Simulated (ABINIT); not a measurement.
# Quasiparticle gap of KF (Pm-3m) in ABINIT, part 2 of 2

How does a plane-wave GW calculation on KF (Pm-3m) run from the first input to the gap?

ABINIT 10.8.3; LDA and many-body steps on it, plane waves. Known limits of the many-body steps: not at the basis limit; coarse k mesh.

So far. Step 2 (Ground state): The gap is indirect, with the least direct gap 0.05 eV higher. Step 3 (Bands along the symmetry lines): The gap is 5.937 eV, as in the run before at this level.

## 4. Empty states on the mesh, 4×4×4 mesh, 31 bands

Level of this step: DFT, LDA, plane waves, norm-conserving pseudopotentials (ABINIT).

The sums over transitions need many empty states on a uniform mesh; this step solves for them.

File run.abi:

```
acell 3*1.0 Angstrom
rprim 
  3.258955000000 0.000000000000 0.000000000000
  0.000000000000 3.258955000000 0.000000000000
  0.000000000000 0.000000000000 3.258955000000
ntypat 2
znucl 19 9
natom 2
typat 1 2
xred 
  0.000000000000 0.000000000000 0.000000000000
  0.500000000000 0.500000000000 0.500000000000
pp_dirpath "pseudos"
pseudos "K.upf, F.upf"
ecut 36
ngkpt 4 4 4
nshiftk 1
shiftk 0 0 0
kptopt 1
chksymbreak 0
iscf -2
irdden 1
istwfk *1
nband 31
nbdbuf 4
tolwfr 1e-09
nstep 60
prtvol 0
indata_prefix "in"
outdata_prefix "out"
tmpdata_prefix "tmp"
```

Launch:

```bash
$ OMP_NUM_THREADS=1 mpirun -n 4 abinit run.abi > log
```

Numbers of over 12 decimals in the logs are rounded to 6 here.

Output:

```text
.Version 10.8.3 of ABINIT. v10.8.2 released Aug 2026.

 Symmetries : space group Pm -3 m (#221); Bravais cP (primitive cubic)
[... echo of the input left out ...]
== DATASET  1 ==================================================================
-   mpi_nproc: 4, omp_nthreads: 1 (-1 if OMP is not activated)

--- !DatasetInfo
iteration_state: {dtset: 1, }
dimensions: {natom: 2, nkpt: 10, mband: 31, nsppol: 1, nspinor: 1, nspden: 1, mpw: 2469, }
cutoff_energies: {ecut:  36.0, pawecutdg:  -1.0, }
electrons: {nelect:   1.60000000E+01, charge:   0.00000000E+00, occopt:   1.00000000E+00, tsmear:   1.00000000E-02, }

 Real(R)+Recip(G) space primitive vectors, cartesian coordinates (Bohr,Bohr^-1):
 R(1)=  6.1585324  0.0000000  0.0000000  G(1)=  0.1623763  0.0000000  0.0000000
 R(2)=  0.0000000  6.1585324  0.0000000  G(2)=  0.0000000  0.1623763  0.0000000
 R(3)=  0.0000000  0.0000000  6.1585324  G(3)=  0.0000000  0.0000000  0.1623763
 Unit cell volume ucvol=  2.3357787E+02 bohr^3
 Angles (23,13,12)=  9.00000000E+01  9.00000000E+01  9.00000000E+01 degrees

 getcut: wavevector=  0.0000  0.0000  0.0000  ngfft=  36  36  36
         ecut(hartree)=     36.000   => boxcut(ratio)=   2.16426

--- Pseudopotential description ------------------------------------------------
- K Generated using ONCVPSP code by D. R. Hamann
- 19.00000   9.00000  180309                  znucl, zion, pspdat
12 -1012 2 -1 2170                            pspcod,pspxc,lmax,lloc,mmax
     nproj     2     2     2
  pspatm : epsatm=    8.21740868
         --- l  ekb(1:nproj) -->
             0   10.940065    0.829722
             1    4.437415    0.568178
             2   -3.386874   -1.066382
 pspatm: atomic psp has been read  and splines computed

- F Generated using ONCVPSP code by D. R. Hamann
-  9.00000   7.00000  201202                  znucl, zion, pspdat
12 -1012 2 -1 824                             pspcod,pspxc,lmax,lloc,mmax
     nproj     2     2     1
  pspatm : epsatm=    4.94580260
         --- l  ekb(1:nproj) -->
[...]
2   -2.364936
 pspatm: atomic psp has been read  and splines computed

--------------------------------------------------------------------------------

================================================================================
 prteigrs : about to open file out_EIG
 Non-SCF case, kpt    1 (  0.00000  0.00000  0.00000), residuals and eigenvalues=
  5.67E-10  3.46E-10  2.23E-10  3.96E-10  8.36E-10  1.80E-10  2.33E-10  4.49E-10
  2.27E-10  1.57E-10  3.16E-10  2.15E-10  5.63E-10  7.84E-10  1.58E-10  1.98E-10
  2.69E-10  2.56E-10  4.93E-10  2.14E-10  4.84E-10  7.47E-10  2.86E-10  1.94E-10
  2.85E-10  4.81E-10  7.86E-10  8.42E-09  2.92E-07  2.26E-10  9.49E-10
 -9.4696E-01 -6.4940E-01 -3.2977E-01 -3.2977E-01 -3.2977E-01  2.6363E-02
  2.6363E-02  2.6363E-02  2.4640E-01  3.2642E-01  3.2642E-01  5.3178E-01
  5.3178E-01  5.3178E-01  7.7859E-01  7.7859E-01  7.7859E-01  8.0516E-01
  8.0516E-01  9.7186E-01  9.7186E-01  9.7186E-01  1.1615E+00  1.1625E+00
  1.1625E+00  1.1625E+00  1.2272E+00  1.2272E+00  1.3781E+00  1.4752E+00
  1.4752E+00
 prteigrs : prtvol=0 or 1, do not print more k-points.

--- !ResultsGS
iteration_state: {dtset: 1, }
comment   : Summary of ground state results
lattice_vectors:
- [  6.1585324,   0.0000000,   0.0000000, ]
- [  0.0000000,   6.1585324,   0.0000000, ]
- [  0.0000000,   0.0000000,   6.1585324, ]
lattice_lengths: [   6.15853,    6.15853,    6.15853, ]
lattice_angles: [ 90.000,  90.000,  90.000, ] # degrees, (23, 13, 12)
lattice_volume:   2.3357787E+02
convergence: {deltae:  0.000E+00, res2:  0.000E+00, residm:  9.919E-10, diffor:  0.000E+00, }
etotal    :  -5.46080978E+01
entropy   :   0.00000000E+00
fermie    :   2.82244235E-02
cartesian_stress_tensor: null
pressure_GPa: null
xred      :
- [  0.0000E+00,   0.0000E+00,   0.0000E+00,  K]
- [  5.0000E-01,   5.0000E-01,   5.0000E-01,  F]
cartesian_forces: null
force_length_stats: {min: null, max: null, mean: null, }

 Integrated electronic density in atomic spheres:
 ------------------------------------------------
 Atom  Sphere_radius  Integrated_density
[...]
================================================================================

 ----iterations are completed or convergence reached----

 Mean square residual over all n,k,spin=   44.122E-11; max=  99.192E-11
 reduced coordinates (array xred) for    2 atoms
       0.000000000000      0.000000000000      0.000000000000
       0.500000000000      0.500000000000      0.500000000000

 cartesian coordinates (angstrom) at end:
    1      0.000000     0.000000     0.000000
    2      1.629477     1.629477     1.629477
 length scales=  1.889726125908  1.889726125908  1.889726125908 bohr
              =  1.000000000000  1.000000000000  1.000000000000 angstroms
 prteigrs : about to open file out_EIG
 Eigenvalues (hartree) for nkpt=  10  k points:
 kpt#   1, nband= 31, wtk=  0.01563, kpt=  0.0000  0.0000  0.0000 (reduced coord)
  -0.94696   -0.64940   -0.32977   -0.32977   -0.32977    0.02636    0.02636    0.02636
   0.24640    0.32642    0.32642    0.53178    0.53178    0.53178    0.77859    0.77859
   0.77859    0.80516    0.80516    0.97186    0.97186    0.97186    1.16148    1.16254
   1.16254    1.16254    1.22717    1.22717    1.37807    1.47519    1.47519
 prteigrs : prtvol=0 or 1, do not print more k-points.

== END DATASET(S) ==============================================================
================================================================================

 -outvars: echo values of variables after computation  --------
            nband          31
             nkpt          10
          spgroup         221
 [... the other variables as echoed above ...]

 Calculation completed.
```

Run time: 5.7 s. Hardware: 4 MPI ranks of Arm Neoverse V1, shared host; peak memory 0.24 GiB; 22 s of CPU time.

Numbers from this step:

```yaml
gap: 5.937 eV
k_of_the_valence_top: 0.5, 0.5, 0
k_of_the_conduction_bottom: 0, 0, 0
least_direct_gap: 5.988 eV
k_points_computed: 10
lowest_point_of_the_top_converged_band_above_the_valence_top: 32.63 eV
```

On this mesh the gap is 5.937 eV.

## 5. Screening, 4×4×4 mesh, 27 bands, screening to 87.1 eV

The RPA dielectric matrix is built and inverted for each q.

This step: RPA screening on LDA, plane waves, norm-conserving pseudopotentials.

Changes to run.abi since step 4:

```diff
@@ -20,10 +20,11 @@
 chksymbreak 0
-iscf -2
-irdden 1
 istwfk *1
-nband 31
-nbdbuf 4
-tolwfr 1e-09
-nstep 60
-prtvol 0
+occopt 1
+irdwfk 1
+optdriver 3
+nband 27
+ecuteps 3.2
+inclvkb 2
+awtr 1
+symchi 1
 indata_prefix "in"
```

Output:

```text
.Version 10.8.3 of ABINIT. v10.8.2 released Aug 2026.

 Symmetries : space group Pm -3 m (#221); Bravais cP (primitive cubic)
[... echo of the input left out ...]
== DATASET  1 ==================================================================
-   mpi_nproc: 4, omp_nthreads: 1 (-1 if OMP is not activated)

--- !DatasetInfo
iteration_state: {dtset: 1, }
dimensions: {natom: 2, nkpt: 10, mband: 27, nsppol: 1, nspinor: 1, nspden: 1, mpw: 2469, }
cutoff_energies: {ecut:  36.0, pawecutdg:  -1.0, }
electrons: {nelect:   1.60000000E+01, charge:   0.00000000E+00, occopt:   1.00000000E+00, tsmear:   1.00000000E-02, }

 SCREENING: Calculation of the susceptibility and dielectric matrices

 Based on a program developped by R.W. Godby, V. Olevano, G. Onida, and L. Reining.
 Incorporated in ABINIT by V. Olevano, G.-M. Rignanese, and M. Torrent.
.Using double precision arithmetic ; gwpc =  8

[... cell and pseudopotentials left out ...]
--------------------------------------------------------------------------------

 ==== K-mesh for the wavefunctions ====
 Number of points in the irreducible wedge :    10
[... list of points left out ...]
 Together with 48 symmetry operations and time-reversal symmetry
 yields    64 points in the full Brillouin Zone.

 ==== Q-mesh for the screening function ====
 Number of points in the irreducible wedge :    10
[... list of points left out ...]
 Together with 48 symmetry operations and time-reversal symmetry
 yields    64 points in the full Brillouin Zone.

 setmesh: FFT mesh size selected  =    24x   24x   24
          total number of points  =        13824

 vcoul_init : cutoff-mode = AUXILIARY_FUNCTION
 q-points for optical limit:   1
     1)      0.000010    0.000020    0.000030

- screening: taking advantage of time-reversal symmetry
- Maximum band index for partially occupied states nbvw = 8
- Remaining bands to be divided among processors   nbcw = 19
- Number of bands treated by each node ~4

 Number of electrons calculated from density =   16.0000; Expected =   16.0000
 average of density, n =  0.068500
 r_s =    1.5161
 omega_plasma =   25.2464 [eV]

 calculating chi0 at frequencies [eV] :
  1    0.000000E+00    0.000000E+00
  2    0.000000E+00    2.524642E+01

--------------------------------------------------------------------------------
  q-point number  1        q = ( 0.000000, 0.000000, 0.000000) [r.l.u.]
--------------------------------------------------------------------------------
[... chi0 elements left out ...]
 For q-point:  0.000010 0.000020 0.000030
  dielectric constant =   2.0838
  dielectric constant without local fields =   2.2758

  Average fulfillment of the sum rule on Im[epsilon] for q-point    1 :     31.08  [%]
[... wings left out ...]
  q-point number  2        q = ( 0.250000, 0.000000, 0.000000) [r.l.u.]
--------------------------------------------------------------------------------
[... chi0 elements left out ...]
  Average fulfillment of the sum rule on Im[epsilon] for q-point    2 :     51.37  [%]

 [... 8 further q-points ...]
```

The job ended after 5.5 s (4 MPI ranks; peak memory 0.42 GiB; 22 s of CPU time).

Numbers from this step:

| Item | Value |
| --- | --- |
| ε∞ with local fields, on this mesh, along the program's q direction | 2.084 |
| the same without local fields | 2.276 |
| plasma frequency | 25.25 eV |
| plane waves in the screening matrix | 81 |

Local fields lower ε∞ by 8 %. On a Γ-centred mesh this coarse the value itself is usually too large, while a short band sum pulls it down.

## 6. Self-energy, 4×4×4 mesh, 27 bands, screening to 87.1 eV

The self-energy is evaluated for the states that the input lists, and the levels follow from it, in one-shot runs by the linearised quasiparticle equation.

This step: G0W0 on LDA, plane waves, norm-conserving pseudopotentials.

Changes to run.abi since step 5:

```diff
@@ -23,8 +23,17 @@
 irdwfk 1
-optdriver 3
+optdriver 4
 nband 27
+gwcalctyp 0
+ecutsigx 36
+symsigma 1
+nkptgw 2
+kptgw 
+  0.5000000000 0.5000000000 0.0000000000
+  0.0000000000 0.0000000000 0.0000000000
+bdgw 
+  6 10
+  6 11
 ecuteps 3.2
-inclvkb 2
-awtr 1
-symchi 1
+irdscr 1
+ppmodel 1
 indata_prefix "in"
```

Output:

```text
.Version 10.8.3 of ABINIT. v10.8.2 released Aug 2026.

 Symmetries : space group Pm -3 m (#221); Bravais cP (primitive cubic)
[... echo of the input left out ...]
== DATASET  1 ==================================================================
-   mpi_nproc: 4, omp_nthreads: 1 (-1 if OMP is not activated)

--- !DatasetInfo
iteration_state: {dtset: 1, }
dimensions: {natom: 2, nkpt: 10, mband: 27, nsppol: 1, nspinor: 1, nspden: 1, mpw: 2469, }
cutoff_energies: {ecut:  36.0, pawecutdg:  -1.0, }
electrons: {nelect:   1.60000000E+01, charge:   0.00000000E+00, occopt:   1.00000000E+00, tsmear:   1.00000000E-02, }

 SIGMA: Calculation of the GW corrections

 Based on a program developped by R.W. Godby, V. Olevano, G. Onida, and L. Reining.
 Incorporated in ABINIT by V. Olevano, G.-M. Rignanese, and M. Torrent.
.Using double precision arithmetic ; gwpc =  8

[... cell and pseudopotentials left out ...]
--------------------------------------------------------------------------------

 ==== K-mesh for the wavefunctions ====
 Number of points in the irreducible wedge :    10
[... list of points left out ...]
 Together with 48 symmetry operations and time-reversal symmetry
 yields    64 points in the full Brillouin Zone.

 ==== Q-mesh for screening function ====
 Number of points in the irreducible wedge :    10
[... list of points left out ...]
 Together with 48 symmetry operations and time-reversal symmetry
 yields    64 points in the full Brillouin Zone.

 vcoul_init : cutoff-mode = AUXILIARY_FUNCTION
 q-points for optical limit:   1
     1)      0.000010    0.000020    0.000030
 setmesh: FFT mesh size selected  =    36x   36x   36
          total number of points  =        46656

 Number of electrons calculated from density =   16.0000; Expected =   16.0000
 average of density, n =  0.068500
 r_s =    1.5161
 omega_plasma =   25.2464 [eV]

 === KS Band Gaps ===
  >>>> For spin  1
   Minimum direct gap =   5.9874 [eV], located at k-point      :   0.0000  0.0000  0.0000
   Fundamental gap    =   5.9367 [eV], Top of valence bands at :   0.5000  0.5000  0.0000
                                       Bottom of conduction at :   0.0000  0.0000  0.0000
 SIGMA fundamental parameters:
 PLASMON POLE MODEL  1
 number of plane-waves for SigmaX                 2469
 number of plane-waves for SigmaC and W             81
 number of plane-waves for wavefunctions          2469
 number of bands                                    27
 number of independent spin polarizations            1
 number of spinorial components                      1
 number of k-points in IBZ                          10
 number of q-points in IBZ                          10
 number of symmetry operations                      48
 number of k-points in BZ                           64
 number of q-points in BZ                           64
 number of frequencies for dSigma/dE                 9
 frequency step for dSigma/dE [eV]                0.25
 number of omega for Sigma on real axis              0
 max omega for Sigma on real axis  [eV]           0.00
 zcut for avoiding poles [eV]                     0.10

 EPSILON^-1 parameters (SCR file):
 dimension of the eps^-1 matrix on file             81
 dimension of the eps^-1 matrix used                81
 number of plane-waves for wavefunctions          2469
 number of bands                                    27
 number of q-points in IBZ                          10
 number of frequencies                               2
 number of real frequencies                          1
 number of imag frequencies                          1

 matrix elements of self-energy operator (all in [eV])

 Perturbative Calculation

--- !SelfEnergy_ee
iteration_state: {dtset: 1, }
kpoint     : [   0.500,    0.500,    0.000, ]
spin       : 1
KS_gap     :    8.292
QP_gap     :   13.299
Delta_QP_KS:    5.007
data: !SigmaeeData |
     Band     E0 <VxcDFT>   SigX SigC(E0)      Z dSigC/dE  Sig(E)    E-E0       E
        6   0.146 -20.671 -28.402   5.035   0.808  -0.238 -22.849  -2.178  -2.032
        7   0.146 -20.671 -28.402   5.035   0.808  -0.238 -22.849  -2.178  -2.032
        8   0.768 -21.873 -29.688   5.269   0.805  -0.242 -23.924  -2.051  -1.283
        9   9.060 -11.169  -5.336  -2.514   0.890  -0.123  -8.214   2.956  12.016
       10   9.526 -10.662  -4.631  -2.682   0.890  -0.124  -7.681   2.981  12.507

--- !SelfEnergy_ee
iteration_state: {dtset: 1, }
kpoint     : [   0.000,    0.000,    0.000, ]
spin       : 1
KS_gap     :    5.987
QP_gap     :   10.151
Delta_QP_KS:    4.164
data: !SigmaeeData |
     Band     E0 <VxcDFT>   SigX SigC(E0)      Z dSigC/dE  Sig(E)    E-E0       E
        6   0.717 -21.747 -29.513   5.212   0.806  -0.240 -23.807  -2.059  -1.342
        7   0.717 -21.747 -29.513   5.212   0.806  -0.240 -23.807  -2.059  -1.342
        8   0.717 -21.747 -29.513   5.212   0.806  -0.240 -23.807  -2.059  -1.342
        9   6.705 -10.046  -4.987  -2.698   0.891  -0.122  -7.942   2.104   8.809
       10   8.882 -10.760  -4.750  -2.547   0.891  -0.122  -7.674   3.085  11.968
       11   8.882 -10.760  -4.750  -2.547   0.891  -0.122  -7.674   3.085  11.968

== END DATASET(S) ==============================================================
================================================================================

 -outvars: echo values of variables after computation  --------
           etotal      0.0000000000E+00
            nband          27
             nkpt          10
          spgroup         221
 [... the other variables as echoed above ...]

 Calculation completed.
```

The job ended after 3.2 s (4 MPI ranks; peak memory 0.46 GiB; 12 s of CPU time).

This step gave:

```yaml
g0w0_gap_on_the_points_computed: 10.09 eV
starting_gap_on_the_mesh: 5.937 eV
k_of_the_valence_top: 0.5, 0.5, 0
k_of_the_conduction_bottom: 0, 0, 0
z_at_the_valence_top: 0.805
z_at_the_conduction_bottom: 0.891
least_direct_g0w0_gap_on_the_computed_points: 10.15 eV
```

The gap on the mesh goes from 5.94 eV to 10.09 eV, a correction of +4.16 eV.

Limits: finite bands, cutoff and mesh; coarse k mesh. v1 is the top filled band, c1 the lowest empty one. Levels before and after the correction, in eV, zero at the valence-band top of each column:

```csv
,conduction bottom,valence top
Kohn-Sham,5.94,0.00
G0W0,10.09,0.00
```

```csv
,level,energy (eV)
Kohn-Sham,(0.5 0.5 0) v3-v2,-0.622
Kohn-Sham,(0.5 0.5 0) v1,0.000
Kohn-Sham,(0.5 0.5 0) c1,8.292
Kohn-Sham,(0.5 0.5 0) c2,8.758
Kohn-Sham,Γ v3-v1,-0.051
Kohn-Sham,Γ c1,5.937
Kohn-Sham,Γ c2-c3,8.114
G0W0,(0.5 0.5 0) v3-v2,-0.749
G0W0,(0.5 0.5 0) v1,0.000
G0W0,(0.5 0.5 0) c1,13.299
G0W0,(0.5 0.5 0) c2,13.790
G0W0,Γ v3-v1,-0.059
G0W0,Γ c1,10.092
G0W0,Γ c2-c3,13.251
```

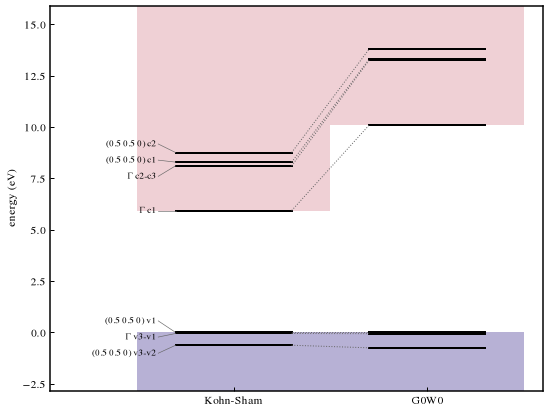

Levels before and after the correction. Shaded: valence and conduction bands.

## 7. Where the time went

Times are wall times on 4 MPI ranks of Arm Neoverse V1, shared host, good to a factor of about two.

```csv
step,time,share,memory (GiB)
ground state,7 s,23 %,0.27
bands along the symmetry lines,8.9 s,30 %,0.26
empty states on the mesh,5.7 s,19 %,0.24
screening,5.5 s,18 %,0.42
self-energy,3.2 s,11 %,0.46
```

## 8. Results

- LDA gap: 5.94 eV, indirect
- G0W0 gap on the mesh: 10.09 eV
- GW settings: 4×4×4 mesh, 27 bands, screening to 87.1 eV, Godby-Needs plasmon pole
- known limits: not at the basis limit; coarse k mesh

G0W0 moves the gap on the mesh from 5.94 eV to 10.09 eV (+4.16 eV), with Z of 0.81 and 0.89 at the edges. Local fields lower the RPA ε∞ on this mesh from 2.28 to 2.08; a Γ-centred mesh this coarse tends to raise both, most where the direct gap is narrow, while a short band sum lowers them. Only 2 of the mesh's irreducible points were corrected, so a valley elsewhere could overtake. Bands and cutoff are finite, so the gap is not at the basis limit. The miss can reach some tenths of an eV and take either sign; the mesh is an error of its own. In the G0W0 run levels were corrected at 2 k points alone, so a gap called «on the mesh» is the least over those, and an edge elsewhere would be missed. The 4×4×4 mesh is coarse for this cell, which bears on the long-range parts of exchange and screening.

[Paths, hosts, dates, memory and timing lines, banners, echoed tables and standing remarks are left out of the program output.]

[Logs are printed without paths, hosts, clocks, repeated set-up lines and the standing remarks that a program may print on its own settings, such as how far it seeks lower states.]

[Runs of the session that timed out or met a known fault of the program may be left out.]

[Hosts, paths, dates, database ids (printed as entryN), source tags and the programs' standing remarks are cut or masked in the printed files.]

[G0W0 gaps are taken among the corrected bands and points alone; a level outside them can change the order at an edge.]

[Where the unnamed code stands beside ABINIT at settings called matched, ABINIT's density can come from a denser mesh and the files from another edition; pairs whose starting gaps differed by over 0.03 eV were left out, so agreement reads better than it is.]
